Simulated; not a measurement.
# Counting the atoms in a cell of CdTe

CdTe (space group F4̄3m, No. 216), a = 6.618 Å. Cell and atoms were relaxed with PBE.

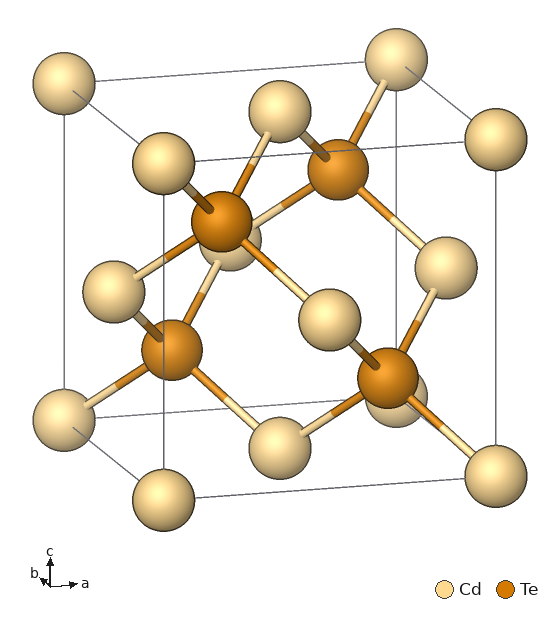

An atom on a face belongs half to this cell, one on an edge a quarter and one at a corner an eighth, since the neighbouring cells share it. That gives:

| element | place | drawn | share of each | atoms |
| --- | --- | --- | --- | --- |
| Cd | at a corner | 8 | 1/8 | 1 |
| Cd | on a face | 6 | 1/2 | 3 |
| Te | inside | 4 | 1 | 4 |

So the cell holds 4 Cd and 4 Te, which is four formula units of CdTe.

Its volume is 289.87 Å³ and the atoms in it weigh 960.06 u, so the density is 960.06 × 1.6605 / 289.87 = 5.50 g/cm³.

Measured cost: 7.1 s on 4 threads of Arm Neoverse N1, shared host (cell relaxation, PBE, CdTe, 2 atoms, k-mesh 6×6×6, cutoff 420 eV).
